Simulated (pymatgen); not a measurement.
# X-ray and neutron powder patterns of Cr₃Ru

Cr₃Ru in the cubic space group Pm3̄n, with a = 4.633 Å (computed by DFT). Both patterns were computed from this one structure by kinematic theory, for Cu Kα₁ radiation (1.5406 Å) and neutrons of 1.594 Å (nuclear scattering alone). The axis Q = 4π sin θ/λ doesn’t depend on the wavelength, so lines of the same planes stand at the same place.

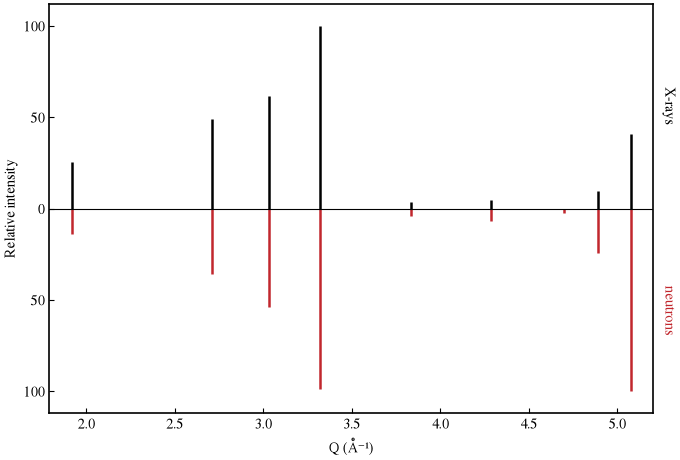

In the range that both cover, (211) (d = 1.891 Å) is the strongest line with X-rays and (321) (d = 1.238 Å) with neutrons. (321) goes from 41 % with X-rays to 100 % with neutrons. X-rays scatter from electrons, so Ru with 44 of them outweighs Cr with 24, and the atoms' scattering falls off towards high Q. Neutrons scatter from nuclei, without such a fall-off, and with scattering lengths that have nothing to do with the number of electrons: 7.0 fm for Ru and 3.6 fm for Cr. The X-ray pattern was computed with B factors of 0.6 to 0.7 Å², the neutron pattern with the atoms at rest. Both patterns are scaled to their strongest line in the range shown; lines under about 2 % are missing. The structure is taken as given: this run doesn't tell whether it is the form that the compound takes at room conditions.

What the underlying runs cost (pymatgen, Cr3Ru), all on 1 thread of Arm Neoverse V2, shared host:

| run | wall time |
| --- | --- |
| X-ray powder pattern | 1.3 s |
| neutron powder pattern | 1.3 s |
